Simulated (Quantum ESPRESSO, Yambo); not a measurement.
# RbBr (Fm-3m): G0W0 with Yambo, start to end, part 2 of 2

Aim: the G0W0 gap of RbBr (Fm-3m) on PBE, step by step.

Quantum ESPRESSO 7.5 and Yambo 5.3.0; PBE and many-body steps on it, plane waves. Known limits of the many-body steps: not at the basis limit; no spin-orbit coupling.

So far. Step 2 (Ground state): The gap is direct, at Γ. Step 3 (Bands along the symmetry lines): The gap is 4.364 eV, as in the run before at this level.

The database entry behind the starting cell differs from later determinations by our own check (about 0.5 % short), so it need not match the best structure at ambient conditions.

## Step 4: Empty states on the mesh, 4×4×4 mesh, 348 bands

Level of this step: DFT, PBE, plane waves, norm-conserving pseudopotentials (Quantum ESPRESSO).

The sums over transitions need many empty states on a uniform mesh; this step solves for them.

pw.in reads:

```
&control
  calculation = 'nscf'
  prefix = 'x'
  outdir = 'o'
  pseudo_dir = 'pseudo'
/
&system
  ibrav = 0
  nat = 2
  ntyp = 2
  ecutwfc = 76.0
  nbnd = 348
  force_symmorphic = .true.
/
&electrons
  conv_thr = 1e-9
  electron_maxstep = 80
  diago_full_acc = .true.
  diago_thr_init = 5e-6
/
ATOMIC_SPECIES
  Rb 85.468 Rb.upf
  Br 79.904 Br.upf
CELL_PARAMETERS angstrom
  0.0000000000 3.4270000000 3.4270000000
  3.4270000000 0.0000000000 3.4270000000
  3.4270000000 3.4270000000 -0.0000000000
ATOMIC_POSITIONS crystal
  Rb 0.0000000000 0.0000000000 0.0000000000
  Br 0.5000000000 0.5000000000 0.5000000000
K_POINTS automatic
  4 4 4 0 0 0
```

On the command line:

```sh
OMP_NUM_THREADS=1 mpirun -n 4 pw.x -nk 4 -in pw.in > pw.out
```

The program printed:

```text
[banner, memory and clock lines left out]
Program PWSCF v.7.5 starts

     Atomic positions and unit cell read from directory:
     o/x.save/

     Message from routine setup:
     using ibrav=0 with symmetry is DISCOURAGED, use correct ibrav instead

     G-vector sticks info

     bravais-lattice index     =            0
     lattice parameter (alat)  =       9.1586  a.u.
     unit-cell volume          =     543.2114 (a.u.)^3
     number of atoms/cell      =            2
     number of atomic types    =            2
     number of electrons       =        26.00
     number of Kohn-Sham states=          348
     kinetic-energy cutoff     =      76.0000  Ry
     charge density cutoff     =     304.0000  Ry
     Exchange-correlation= PBE
                           (   1   4   3   4   0   0   0)

     celldm(1)=   9.158576  celldm(2)=   0.000000  celldm(3)=   0.000000
     celldm(4)=   0.000000  celldm(5)=   0.000000  celldm(6)=   0.000000

     crystal axes: (cart. coord. in units of alat)
               a(1) = (   0.000000   0.707107   0.707107 )
               a(2) = (   0.707107   0.000000   0.707107 )
               a(3) = (   0.707107   0.707107  -0.000000 )

     reciprocal axes: (cart. coord. in units 2 pi/alat)
               b(1) = ( -0.707107  0.707107  0.707107 )
               b(2) = (  0.707107 -0.707107  0.707107 )
               b(3) = (  0.707107  0.707107 -0.707107 )
     Pseudo is Norm-conserving + core correction, Zval =  9.0
     Generated using ONCVPSP code by D. R. Hamann
     Using radial grid of 2308 points,  6 beta functions with:
     Pseudo is Norm-conserving + core correction, Zval = 17.0
     Generated using ONCVPSP code by D. R. Hamann
     Using radial grid of 1098 points,  6 beta functions with:
     Rb                9.00    85.46800     Rb( 1.00)
     Br               17.00    79.90400     Br( 1.00)

     48 Sym. Ops., with inversion, found

   Cartesian axes

     site n.     atom                  positions (alat units)
         1        Rb     tau(   1) = (   0.0000000   0.0000000   0.0000000  )
         2        Br     tau(   2) = (   0.7071068   0.7071068   0.7071068  )

     number of k points=     8
                       cart. coord. in units 2pi/alat
        k(    1) = (   0.0000000   0.0000000   0.0000000), wk =   0.0312500
        k(    2) = (   0.1767767   0.1767767  -0.1767767), wk =   0.2500000
        k(    3) = (  -0.3535534  -0.3535534   0.3535534), wk =   0.1250000
[...]
k(    7) = (  -0.7071068   0.0000000   0.0000000), wk =   0.0937500
        k(    8) = (  -0.7071068   0.3535534   0.0000000), wk =   0.1875000

     Dense  grid:    48671 G-vectors     FFT dimensions: (  54,  54,  54)

     The potential is recalculated from file :
     o/x.save/charge-density

     Starting wfcs are   14 randomized atomic wfcs +  334 random wfcs

     Band Structure Calculation

     End of band structure calculation

          k = 0.0000 0.0000 0.0000 (  5985 PWs)   bands (ev):

   -55.9826 -55.9826 -55.9807 -55.9807 -55.9807 -22.2901 -10.0526  -6.3615
    -6.3615  -6.3615   2.1322   2.1322   2.1322   6.4965   9.4189   9.4189
     9.4189  10.3081  10.3081  13.1143  17.9700  17.9700  17.9700  18.2752
[...]
[... 32 further rows ...]
[...]
149.4056 151.2175 151.2175 151.2175

          k = 0.1768 0.1768-0.1768 (  6072 PWs)   bands (ev):

[...]
[... 32 further rows ...]
[...]
148.6003 148.8121 148.8326 149.0493

          k =-0.3536-0.3536 0.3536 (  6116 PWs)   bands (ev):

[...]
46.1279  46.1888  46.2049  49.0310  49.9487  51.7198  51.7198  52.7416
     [... 32 further rows ...]
   144.1007 144.9955 146.6055 146.6055 146.9085 147.6932 147.6932 148.0930
   148.3665 148.3665 148.3797 148.3797

          k = 0.3536 0.0000 0.0000 (  6102 PWs)   bands (ev):

     [... further k-points ...]

     highest occupied, lowest unoccupied level (ev):     2.1322    6.4965

     XML data file, pseudopotentials, collected wavefunctions
```

It took 1.7 min on 4 MPI ranks of Arm Neoverse N1, shared host; peak memory 0.96 GiB.

This step gave:

```
gap                                                           : 4.364 eV
k of the valence top                                          : 0, 0, 0
k of the conduction bottom                                    : 0, 0, 0
least direct gap                                              : 4.364 eV
k points computed                                             : 8
lowest point of the top converged band, above the valence top : 146.0202 eV
```

On this mesh the gap is 4.364 eV.

## Step 5: Conversion and set-up

This step: Yambo 5.3.0; conversion and set-up on PBE, plane waves, norm-conserving pseudopotentials.

The states are converted to the many-body program's format and the q mesh is built.

On the command line:

```sh
(cd o/x.save; p2y > p2y.log; mv SAVE ../..); yambo > setup.log
```

The program printed:

```text
 Yambo, version 5.3.0

 [02] CORE Variables Setup
 =========================

  [02.01] Unit cells
  ==================

  Cell kind             :  FCC
  Atoms in the cell     :  Rb  Br
  number of Rb atoms    :  1
  number of Br atoms    :  1

  List of atomic masses
  Mass of Rb    :  85.46800
  Mass of Br    :  79.90400

  List of atomic coordinates    : [cc]
  Rb1       :  0.000000  0.000000  0.000000  order 1
  Br1       :  6.476091  6.476091  6.476091  order 2

  Alat factors          :  6.476091  6.476091  6.476091 [a.u.]
  Direct lattice volume :  543.2114 [a.u.]
  Direct lattice vectors:  A[ 1 ]  A[ 2 ]  A[ 3 ]
   A[ 1 ]:  0.000000  1.000000  1.000000  [iru]
   0.000000  6.476091  6.476091  [cc]
   A[ 2 ]:  1.000000  0.000000  1.000000  [iru]
   6.476091  0.000000  6.476091  [cc]
   A[ 3 ]:  1.000000  1.000000 -0.000000  [iru]
   6.476091  6.476091 -0.000000  [cc]

  Recip. lattice volume :  0.456637 [a.u.]
  Recip. lattice vectors:  B[ 1 ]  B[ 2 ]  B[ 3 ]
   B[ 1 ]: -0.500000  0.500000  0.500000  [iku]
  -0.485106  0.485106  0.485106  [cc]
   B[ 2 ]:  0.500000 -0.500000  0.500000  [iku]
   0.485106 -0.485106  0.485106  [cc]
   B[ 3 ]:  0.500000  0.500000 -0.500000  [iku]
   0.485106  0.485106 -0.485106  [cc]

  [02.02] Symmetries
  ==================

  Inversion symmetry    : yes
  Spatial inversion     : yes
  Inversion index       :  25
  K-space Time-reversal : no
  Magnetic symmetries   : no
  Group table correct   : yes
  Symmetries units      :  [cc]

   [S  1]:   1.0000      0.27213E-16  0.27213E-16  0.27213E-16   1.0000     -0.27213E-16 -0.27213E-16 -0.27213E-16   1.0000
   [S  2]:  -1.0000     -0.27213E-16  0.27213E-16 -0.27213E-16  -1.0000     -0.27213E-16  0.27213E-16  0.27213E-16   1.0000
   [S  3]:  -1.0000      0.27213E-16 -0.27213E-16 -0.27213E-16   1.0000      0.27213E-16  0.27213E-16 -0.27213E-16  -1.0000
[...]
[... 36 further rows ...]
   [S 47]:  0.27213E-16   1.0000     -0.27213E-16 -0.27213E-16  0.27213E-16  -1.0000       1.0000     -0.27213E-16  0.27213E-16
   [S 48]:  0.27213E-16  -1.0000      0.27213E-16 -0.27213E-16 -0.27213E-16   1.0000       1.0000      0.27213E-16 -0.27213E-16

  [02.03] Reciprocal space
  ========================

  nG shells         :   433
  nG charge         :   48671
  nG WFs            :   7290
  nC WFs            :   6116
  G-vecs. in first 43 shells:  [ Number ]
     1    9   15   27   51   59   65   89  113
    137   169   181   229   259   283   307   331   339
    387   411   459   531   537   561   609   645   701
[...]
1139  1211  1243  1291  1363  1411  1459
  ...
  Shell energy in first 43 shells:  [ mHa ]
[...]
6000.87      6118.53      6589.19      6942.18      7530.50      7883.49      8001.16      8471.81      8824.80
[...]
K/Q-points units:
  rlu = crystal or reduced units; cc = cartesian coordinates; iku = interal k-units

  K [1]          [rlu]:  0.000000  0.000000  0.000000
         WF components:   5985
  K [2]          [rlu]: -0.81030E-17 -0.81030E-17  0.25000
         WF components:   6072
  K [3]          [rlu]:  0.16206E-16  0.16206E-16 -0.50000
         WF components:   6116
  K [4]          [rlu]:  0.32852E-17  0.25000      0.25000
         WF components:   6102
  K [5]          [rlu]:  0.23457E-16  0.25000     -0.50000
         WF components:   6070
  [... 2 further k-points ...]
  K [8]          [rlu]:  0.250000 -0.500000 -0.250000
         WF components:   6032

  [02.05] Energies & Occupations
  ==============================

  [X] === General ===
  [X] Electronic Temperature                        :  0.000000  0.000000 [eV K]
  [X] Bosonic    Temperature                        :  0.000000  0.000000 [eV K]
  [X] Finite Temperature mode                       : no
  [X] El. density                                   :  0.32300E+24 [cm-3]
  [X] Fermi Level                                   :  2.132238 [eV]

  [X] === Gaps and Widths ===
  [X] Conduction Band Min                           :  4.364251 [eV]
  [X] Valence Band Max                              :  0.000000 [eV]
  [X] Filled Bands                                  :  13
  [X] Empty Bands                                   :    14   348
  [X] Direct Gap                                    :  4.364251 [eV]
  [X] Direct Gap localized at k                     :  1
  [X] Indirect Gap                                  :  4.364251 [eV]
  [X] Indirect Gap between kpts                     :  1  1
  [X] Last valence band width                       :  0.354275 [eV]
  [X] 1st conduction band width                     :  2.722711 [eV]

  E @ K [1]:  [eV]
  -58.11487 -58.11487 -58.11291 -58.11291 -58.11291 -24.42232 -12.18480  -8.49377
   -8.4938      -8.4938     -0.21102E-11 -0.18376E-11   0.0000       4.3643       7.2866       7.2866
    7.28663   8.17591   8.17591  10.98203  15.83781  15.83781  15.83781  16.14291
[...]
occ @ K [1]
[...]
E @ K [2]:  [eV]
[...]
occ @ K [2]
[...]
E @ K [3]:  [eV]
[...]
occ @ K [3]
[...]
E @ K [4]:  [eV]
[...]
occ @ K [4]
[...]
E @ K [5]:  [eV]
[...]
occ @ K [5]
[...]
[... 2 further k-points ...]
  E @ K [8]:  [eV]
[...]
occ @ K [8]
[...]
0.000000  0.000000  0.000000  0.000000  0.000000  0.000000  0.000000  0.000000
   0.000000  0.000000  0.000000  0.000000  0.000000  0.000000  0.000000  0.000000

 [03] Transferred momenta grid and indexing
 ==========================================

 IBZ Q-points                                      :   8
 BZ  Q-points                                      :   64

 K/Q-points units:
 rlu = crystal or reduced units; cc = cartesian coordinates; iku = interal k-units

 Q [1]          [rlu]:  0.000000  0.000000  0.000000
 Q [2]          [rlu]:  0.20505E-16 -0.72508E-17  0.25000
 Q [3]          [rlu]: -0.41010E-16  0.14502E-16 -0.50000
[...]
Q [7]          [rlu]: -0.63786E-16 -0.50000     -0.50000
 Q [8]          [rlu]:  0.250000 -0.500000 -0.250000

  [03.01] X indexes
  =================

   [03.01.01] Sigma indexes
   ========================

 [06] Game Over & Game summary
```

## Step 6: Screening and self-energy, 4×4×4 mesh, 348 bands, screening to 244.9 eV

Now the one-shot GW correction: screening in the RPA, then the self-energy of the levels asked for.

This step: G0W0 on PBE, plane waves, norm-conserving pseudopotentials.

gw3.in reads:

```
HF_and_locXC
gw0
dyson
ppa
em1d
rim_cut
RandQpts= 1000000
RandGvec= 1 RL
EXXRLvcs= 76 Ry
VXCRLvcs= 304 Ry
Chimod= "HARTREE"
% BndsRnXp
 1 | 348 |
%
NGsBlkXp= 18 Ry
% LongDrXp
 1 | 1 | 1 |
%
% GbndRnge
 1 | 348 |
%
DysSolver= "n"
ExtendOut
PPAPntXp= 27.21138 eV
% QPkrange
 1 | 1 | 12 | 15 |
%
```

On the command line:

```sh
OMP_NUM_THREADS=1 mpirun -n 4 yambo -F gw3.in -J gw3 -C gw3 > gw3.log
```

The program printed:

```text
 Yambo, version 5.3.0

 [02] CORE Variables Setup
 =========================

  [... cell, symmetries and grids as in the set-up ...]

  [02.05] Energies & Occupations
  ==============================

  [X] === General ===
  [X] Electronic Temperature                        :  0.000000  0.000000 [eV K]
  [X] Bosonic    Temperature                        :  0.000000  0.000000 [eV K]
  [X] Finite Temperature mode                       : no
  [X] El. density                                   :  0.32300E+24 [cm-3]
  [X] Fermi Level                                   :  2.132238 [eV]

  [X] === Gaps and Widths ===
  [X] Conduction Band Min                           :  4.364251 [eV]
  [X] Valence Band Max                              :  0.000000 [eV]
  [X] Filled Bands                                  :  13
  [X] Empty Bands                                   :    14   348
  [X] Direct Gap                                    :  4.364251 [eV]
  [X] Direct Gap localized at k                     :  1
  [X] Indirect Gap                                  :  4.364251 [eV]
  [X] Indirect Gap between kpts                     :  1  1
  [X] Last valence band width                       :  0.354275 [eV]
  [X] 1st conduction band width                     :  2.722711 [eV]

 [03] Transferred momenta grid and indexing
 ==========================================

 IBZ Q-points                                      :   8
 BZ  Q-points                                      :   64

 K/Q-points units:
 rlu = crystal or reduced units; cc = cartesian coordinates; iku = interal k-units

 Q [1]          [rlu]:  0.000000  0.000000  0.000000
 Q [2]          [rlu]:  0.20505E-16 -0.72508E-17  0.25000
 Q [3]          [rlu]: -0.41010E-16  0.14502E-16 -0.50000
 Q [4]          [rlu]:  0.31893E-16  0.25000      0.25000
 Q [5]          [rlu]:  0.34809E-16  0.25000      0.50000
 Q [6]          [rlu]:  0.99473E-16  0.25000     -0.25000
 Q [7]          [rlu]: -0.63786E-16 -0.50000     -0.50000
 Q [8]          [rlu]:  0.250000 -0.500000 -0.250000

 [04] Coloumb potential Random Integration (RIM)
 ===============================================

  [04.01] RIM initialization
  ==========================

  * Diagonal components only detected *

  8 x (sBL volume)        :  0.057080 [a.u.]
  sBZ random points       :  1000000
  Points outside the sBZ  :   7968281
  RL volume               :  0.456637 [a.u.]
  Integrated volume       :  0.458454 [a.u.]

  [04.02] RIM integrals
  =====================

  Gamma point sphere radius             :  0.069841 [a.u.]
  Points outside the sphere             :   800476
  [Int_sBZ(q=0) 1/q^2]*(Vol_sBZ)^(-1/3) =:  7.776341
                                 should be <:  7.795600

  Summary of Coulomb integrals for non-metallic bands |Q|[au] RIM/Bare

  Q [1] 0.100000E-4 0.997530 * Q [2] 0.210057 1.069186
  Q [4] 0.242553 1.068537 * Q [6] 0.343022 1.029949
  Q [5] 0.402229 1.023412 * Q [3] 0.420114 1.020404
  Q [7] 0.485106 1.016961 * Q [8] 0.542365 1.013888

 [05] Dipoles
 ============

  [05.01] Setup: observables and procedures
  =========================================

 [06] Dynamic Dielectric Matrix (PPA)
 ====================================

 [WR./gw3//ndb.pp]---------------------------------------------------------------
  Brillouin Zone Q/K grids (IBZ/BZ)                :    8   64    8   64
  RL vectors                                       :   7343 [WF]
  Coulomb cutoff potential                         : none
  Electronic Temperature                           :  0.000000 [K]
  Bosonic    Temperature                           :  0.000000 [K]
  PPA    diel. fun.  energies                      : Perdew, Burke & Ernzerhof(X)+Perdew, Burke & Ernzerhof(C)
  wavefunctions                                    : Perdew, Burke & Ernzerhof(X)+Perdew, Burke & Ernzerhof(C)
  Global Gauge                                     : length
  X matrix size                                    :   749
  X band range                                     :     1   348
  X e/h energy range                               : -1.000000 -1.000000 [eV]
  X Time ordering                                  : R
  X Hxc Kernel                                     : HARTREE
  X Drude frequency                                :  0.000000  0.000000
  X poles                                          :  100.0000 [o/o]
  RL vectors in the sum                            :   7343
  [r,Vnl] included                                 : yes
  Field direction                                  :  0.577350E-5  0.577350E-5  0.577350E-5
  BZ energy Double Grid                            : no
  BZ energy DbGd points                            : 0
  BZ Q point size factor                           : -1.000000
  X Optical Averaged directions                    : none

 [07] Local Exchange-Correlation + Non-Local Fock
 ================================================

 [VXC] Plane waves :   48671
 [EXS] Plane waves :   6081

 QP @ state[ 1 ] K range:  1  1
 QP @ state[ 1 ] b range:  12  15

 [xc] Functional : Perdew, Burke & Ernzerhof(X)+Perdew, Burke & Ernzerhof(C)
 [xc] LIBXC used to calculate xc functional
  PP Number of Atomic Species                      :  2
  NLCC RL compoments                               :   48671
  PP Number of Atomic Species                      :  2
  NLCC RL compoments                               :   48671

 [xc] E_xc :  -16.27496 [Ha]
      E_xc :  -32.54992 [Ry]

  Local XC kind (lXC) : Perdew, Burke & Ernzerhof(X)+Perdew, Burke & Ernzerhof(C)
  Non-Local XC kind (nlXC) : Hartree-Fock

  Corrections @ K [1] :  [eV]
 <12|nlXC|12> = -19.41607  0.29846E-17 <12|lXC|12> = -14.22687 -0.62046E-21
 <13|nlXC|13> = -19.41604  0.25755E-17 <13|lXC|13> = -14.22687 -0.15341E-15
 <14|nlXC|14> = -3.641018  0.17070E-17 <14|lXC|14> = -6.942251 -0.18883E-15
 <15|nlXC|15> = -3.253735  0.84129E-18 <15|lXC|15> = -7.444604  0.59760E-20

 [08] Dyson equation: Newton solver
 ==================================

  [08.01] G0W0 (W PPA)
  ====================

  [  GW  ] Bands range     :     1   348
  [GW/PPA] G damping       :  0.100000 [eV]

  QP @ state[ 1 ] K range:  1  1
  QP @ state[ 1 ] b range:  12  15

   Sc/G bands                                       :     1   348
   Sc/G damping                                     :  0.100000 ev
   Sc bands terminator                              : no
   Sx RL components                                 :   6081

   QP @ state[ 1 ] K range                          :  1  1
   QP @ state[ 1 ] b range                          :  12  15
   GF energies kind                                 : Perdew, Burke & Ernzerhof(X)+Perdew, Burke & Ernzerhof(C)
   GF WF`s kind                                     : Perdew, Burke & Ernzerhof(X)+Perdew, Burke & Ernzerhof(C)
   Xs energies kind                                 : Perdew, Burke & Ernzerhof(X)+Perdew, Burke & Ernzerhof(C)
   Xs WF`s kind                                     : Perdew, Burke & Ernzerhof(X)+Perdew, Burke & Ernzerhof(C)

 [11] Game Over & Game summary
```

Numbers from this step:

* G0W0 gap on the points computed: 7.639 eV
* starting gap on the mesh: 4.364 eV
* k of the valence top: 0, 0, 0
* k of the conduction bottom: 0, 0, 0
* least direct G0W0 gap on the computed points: 7.639 eV
* Z at the valence top: 0.8257
* Z at the conduction bottom: 0.8763

The gap on the mesh goes from 4.36 eV to 7.64 eV, a correction of +3.27 eV.

Limits: finite bands, cutoff and mesh; no spin-orbit coupling. v1 is the top filled band, c1 the lowest empty one. The levels before and after the correction (eV, zero at the valence-band top of each column):

|  | conduction bottom | valence top |
| --- | --- | --- |
| Kohn-Sham | 4.36 | 0.00 |
| G0W0 | 7.64 | 0.00 |

```csv
,level,energy (eV)
Kohn-Sham,Γ v2-v1,0.000
Kohn-Sham,Γ c1,4.364
Kohn-Sham,Γ c2,7.287
G0W0,Γ v2-v1,0.000
G0W0,Γ c1,7.639
G0W0,Γ c2,11.180
```

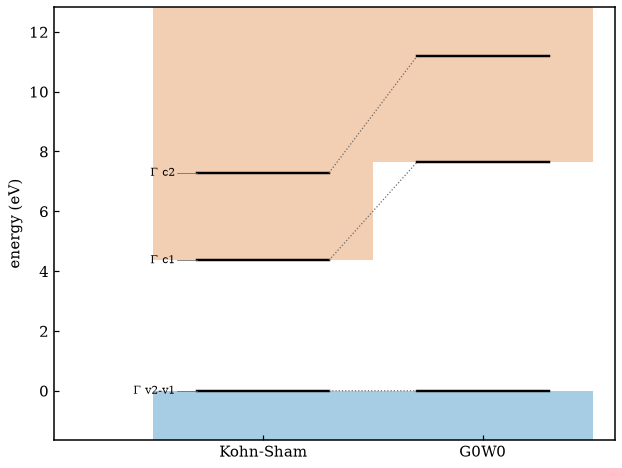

Levels before and after the correction. Shaded: valence and conduction bands.

## Step 7: Where the time went

Times are wall times on the hardware named with each run, good to a factor of about two.

| step | time | memory (GiB) |
| --- | --- | --- |
| ground state | 24 s | 0.33 |
| bands along the symmetry lines | 23 s | 0.27 |
| empty states on the mesh | 1.7 min | 0.96 |

## Step 8: What came out

| Quantity | Value |
| --- | --- |
| PBE gap | 4.36 eV, direct |
| G0W0 gap on the mesh | 7.64 eV |
| GW settings | 4×4×4 mesh, 348 bands, screening to 244.9 eV, Godby-Needs plasmon pole |
| known limits | not at the basis limit; no spin-orbit coupling |

In words: G0W0 moves the gap on the mesh from 4.36 eV to 7.64 eV (+3.27 eV), with Z of 0.83 and 0.88 at the edges. Only 1 of the mesh's irreducible points was corrected, so a valley elsewhere could overtake. The dearest step here is «screening and self-energy». Bands and cutoff are finite, so the gap is not at the basis limit. The miss can reach some tenths of an eV and take either sign; the mesh is an error of its own. In the G0W0 run levels were corrected at 1 k point alone, so a gap called «on the mesh» is the least over those, and an edge elsewhere would be missed. The many-body steps are scalar-relativistic: spin-orbit coupling is not in them.

[Paths, hosts, dates, memory and timing lines, banners, echoed tables and standing remarks are left out of the program output.]

[Logs are printed without paths, hosts, clocks, repeated set-up lines and the standing remarks that a program may print on its own settings, such as how far it seeks lower states.]

[Runs of the session that timed out or met a known fault of the program may be left out.]

[Hosts, paths, dates, database ids (printed as entryN), source tags and the programs' standing remarks are cut or masked in the printed files.]
